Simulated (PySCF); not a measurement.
# UBHLYP/cc-pVTZ run of CaCl (calcium monochloride)

Aim: the vertical doublet–quartet gap of CaCl (calcium monochloride) at UBHLYP/cc-pVTZ, from 2 runs. The job is set up through a Python script.

Program for the calculation: PySCF 2.14.0.

5 further runs of the same task are left out: 1 that didn't finish, 4 set aside as unsound or not needed.

### 1 Starting point

CaCl: 2 atoms, total charge 0, spin state doublet. As SMILES, `[Cl][Ca]`. The shape comes from GFN2-xTB, which is rough for such elements, and wasn't checked as a minimum.

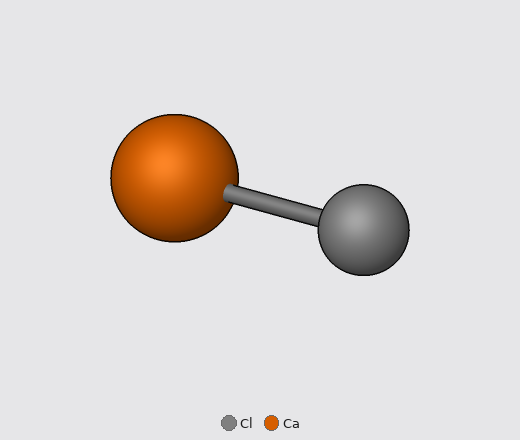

The structure, seen from a chosen angle (chlorine grey, calcium orange).

### 2 The energy at UBHLYP/cc-pVTZ

The input, input.xyz:

```xyz
2

Cl     0.000000     0.000000     0.000000
Ca     0.000000     0.000000     2.364380
```

The input, run.py:

```python
from pyscf import gto, dft

mol = gto.Mole()
mol.atom = 'input.xyz'
mol.verbose = 4
mol.max_memory = 1860
mol.basis = 'cc-pvtz'
mol.spin = 1
mol.build()

mf = dft.UKS(mol)
mf.xc = 'bhandhlyp'
mf.conv_tol = 1e-10
mf.grids.level = 5
mf.kernel()
if not mf.converged:
    mf = mf.newton().run(mf.mo_coeff, mf.mo_occ)

energy = mf.e_tot
print('E(%s) = %.9f' % ('BHLYP', energy))
```

On the command line:

```console
$ OMP_NUM_THREADS=1 python run.py
```

What it wrote:

```text
PySCF version 2.14.0

[INPUT] num. atoms = 2
[INPUT] num. electrons = 37
[INPUT] charge = 0
[INPUT] spin (= nelec alpha-beta = 2S) = 1
[INPUT] symmetry False subgroup None
[INPUT] Mole.unit = angstrom
[INPUT] Symbol           X                Y                Z      unit          X                Y                Z       unit  Magmom
[INPUT]  1 Cl     0.000000000000   0.000000000000   0.000000000000 AA    0.000000000000   0.000000000000   0.000000000000 Bohr   0.0
[INPUT]  2 Ca     0.000000000000   0.000000000000   2.364380000000 AA    0.000000000000   0.000000000000   4.468030654399 Bohr   0.0

nuclear repulsion = 76.09616546951
number of shells = 19
number of NR pGTOs = 158
number of NR cGTOs = 77
basis = cc-pvtz
ecp = {}

******** <class 'pyscf.dft.uks.UKS'> ********
method = UKS
initial guess = minao
damping factor = 0
level_shift factor = 0
DIIS = <class 'pyscf.scf.diis.CDIIS'>
diis_start_cycle = 1
diis_space = 8
diis_damp = 0
SCF conv_tol = 1e-10
SCF conv_tol_grad = None
SCF max_cycles = 50
direct_scf = True
direct_scf_tol = 1e-13
number electrons alpha = 19  beta = 18
XC library pyscf.dft.libxc version 7.0.0
    S. Lehtola, C. Steigemann, M. J.T. Oliveira, and M. A.L. Marques.,  SoftwareX 7, 1–5 (2018)
XC functionals = bhandhlyp
    Defined through Gaussian implementation.
radial grids:
    Treutler-Ahlrichs [JCP 102, 346 (1995); DOI:10.1063/1.469408] (M4) radial grids

becke partition: Becke, JCP 88, 2547 (1988); DOI:10.1063/1.454033
pruning grids: <function nwchem_prune>
grids dens level: 5
symmetrized grids: False
atomic radii adjust function: <function treutler_atomic_radii_adjust>
small_rho_cutoff = 0
Set gradient conv threshold to 1e-05
tot grids = 87784
init E= -1137.86255665306
[... the frontier-level lines of each cycle are left out ...]


cycle= 1 E= -1137.85158680369  delta_E= 0.011  |g|= 0.228  |ddm|= 0.766
cycle= 2 E= -1137.86592977189  delta_E= -0.0143  |g|= 0.23  |ddm|= 0.448
cycle= 3 E= -1137.89425772765  delta_E= -0.0283  |g|= 0.014  |ddm|= 0.177
cycle= 4 E= -1137.89458111492  delta_E= -0.000323  |g|= 0.00582  |ddm|= 0.0318
cycle= 5 E= -1137.89465057326  delta_E= -6.95e-05  |g|= 0.00259  |ddm|= 0.0156
cycle= 6 E= -1137.8946692747  delta_E= -1.87e-05  |g|= 0.00073  |ddm|= 0.00825
cycle= 7 E= -1137.89467277291  delta_E= -3.5e-06  |g|= 0.000333  |ddm|= 0.00371
cycle= 8 E= -1137.89467356757  delta_E= -7.95e-07  |g|= 0.000114  |ddm|= 0.00205
cycle= 9 E= -1137.89467365138  delta_E= -8.38e-08  |g|= 2.45e-05  |ddm|= 0.000797
cycle= 10 E= -1137.89467365345  delta_E= -2.06e-09  |g|= 6.63e-06  |ddm|= 0.000133
cycle= 11 E= -1137.89467365349  delta_E= -4.43e-11  |g|= 1.41e-06  |ddm|= 1.35e-05
Extra cycle  E= -1137.8946736535  delta_E= -8.19e-12  |g|= 6.75e-07  |ddm|= 2.64e-06
converged SCF energy = -1137.8946736535  <S^2> = 0.75018181  2S+1 = 2.0001818
E(BHLYP) = -1137.894673653
```

It took 11 s on 1 thread of Arm Neoverse V1, shared host; peak memory 0.36 GiB.

### 3 The quartet, same level

The input, run.py:

```python
from pyscf import gto, dft

mol = gto.M(
    atom='''
Cl   0.000000   0.000000   0.000000
Ca   0.000000   0.000000   2.364380
''',
    spin=3,
    max_memory=1860,
    verbose=4,
    basis='cc-pvtz',
    charge=0,
)

mf = dft.UKS(mol)
mf.xc = 'bhandhlyp'
mf.grids.level = 5
mf.conv_tol = 1e-10
mf.kernel()
if not mf.converged:
    mf = mf.newton().run(mf.mo_coeff, mf.mo_occ)

e_tot = mf.e_tot
print(f'total energy: {e_tot:.8f} hartree')
```

On the command line:

```console
$ OMP_NUM_THREADS=1 python run.py
```

What it wrote:

```text
PySCF version 2.14.0

[INPUT] num. atoms = 2
[INPUT] num. electrons = 37
[INPUT] charge = 0
[INPUT] spin (= nelec alpha-beta = 2S) = 3
[INPUT] symmetry False subgroup None
[INPUT] Mole.unit = angstrom
[INPUT] Symbol           X                Y                Z      unit          X                Y                Z       unit  Magmom
[INPUT]  1 Cl     0.000000000000   0.000000000000   0.000000000000 AA    0.000000000000   0.000000000000   0.000000000000 Bohr   0.0
[INPUT]  2 Ca     0.000000000000   0.000000000000   2.364380000000 AA    0.000000000000   0.000000000000   4.468030654399 Bohr   0.0

nuclear repulsion = 76.09616546951
number of shells = 19
number of NR pGTOs = 158
number of NR cGTOs = 77
basis = cc-pvtz
ecp = {}

******** <class 'pyscf.dft.uks.UKS'> ********
method = UKS
initial guess = minao
damping factor = 0
level_shift factor = 0
DIIS = <class 'pyscf.scf.diis.CDIIS'>
diis_start_cycle = 1
diis_space = 8
diis_damp = 0
SCF conv_tol = 1e-10
SCF conv_tol_grad = None
SCF max_cycles = 50
direct_scf = True
direct_scf_tol = 1e-13
number electrons alpha = 20  beta = 17
XC library pyscf.dft.libxc version 7.0.0
    S. Lehtola, C. Steigemann, M. J.T. Oliveira, and M. A.L. Marques.,  SoftwareX 7, 1–5 (2018)
XC functionals = bhandhlyp
    Defined through Gaussian implementation.
radial grids:
    Treutler-Ahlrichs [JCP 102, 346 (1995); DOI:10.1063/1.469408] (M4) radial grids

becke partition: Becke, JCP 88, 2547 (1988); DOI:10.1063/1.454033
pruning grids: <function nwchem_prune>
grids dens level: 5
symmetrized grids: False
atomic radii adjust function: <function treutler_atomic_radii_adjust>
small_rho_cutoff = 0
Set gradient conv threshold to 1e-05
tot grids = 87784
init E= -1137.86255665306

[... the frontier-level lines of each cycle are left out ...]



[... 4 lines left out ...]
[... 5 lines left out ...]
[... 5 lines left out ...]
[... 5 lines left out ...]
[... 5 lines left out ...]
[... 5 lines left out ...]
[... 5 lines left out ...]
[... 5 lines left out ...]
[... 5 lines left out ...]
[... 5 lines left out ...]
[... 5 lines left out ...]
[... 5 lines left out ...]
[... 5 lines left out ...]
[... 5 lines left out ...]

cycle= 15 E= -1137.64829878783  delta_E= -8.9e-07  |g|= 0.000107  |ddm|= 0.00471


cycle= 16 E= -1137.64829888239  delta_E= -9.46e-08  |g|= 6.8e-05  |ddm|= 0.0013


cycle= 17 E= -1137.64829896512  delta_E= -8.27e-08  |g|= 1.93e-05  |ddm|= 0.00231


cycle= 18 E= -1137.64829896975  delta_E= -4.63e-09  |g|= 8.26e-06  |ddm|= 0.000346


cycle= 19 E= -1137.64829897033  delta_E= -5.75e-10  |g|= 5.34e-06  |ddm|= 0.000235


cycle= 20 E= -1137.64829897074  delta_E= -4.08e-10  |g|= 3.85e-06  |ddm|= 7.41e-05


cycle= 21 E= -1137.64829897112  delta_E= -3.87e-10  |g|= 1.76e-06  |ddm|= 9.98e-05


cycle= 22 E= -1137.6482989712  delta_E= -7.21e-11  |g|= 9.42e-07  |ddm|= 4.55e-05


Extra cycle  E= -1137.6482989712  delta_E= -3.87e-12  |g|= 7.07e-07  |ddm|= 5.23e-06
converged SCF energy = -1137.6482989712  <S^2> = 3.7545999  2S+1 = 4.0022993
total energy: -1137.64829897 hartree
```

It took 20 s on 1 thread of Arm Neoverse V1, shared host; peak memory 0.36 GiB.

### 4 Summary of results

At UBHLYP/cc-pVTZ:

| quantity | value |
| --- | --- |
| doublet: total energy | -1137.89467 Eh |
| doublet: dipole moment | 3.84 D |
| doublet: HOMO energy (highest over α and β) | -4.84 eV |
| doublet: LUMO energy (lowest over α and β) | -1.81 eV |
| doublet: ⟨S²⟩ | 0.750 |
| quartet: total energy | -1137.64830 Eh |
| quartet: dipole moment | 3.23 D |
| quartet: HOMO energy (highest over α and β) | -2.88 eV |
| quartet: ⟨S²⟩ | 3.755 |
| vertical energy of the quartet above the doublet | 6.704 eV |

At this shape the quartet lies 6.70 eV (155 kcal/mol) above the doublet.
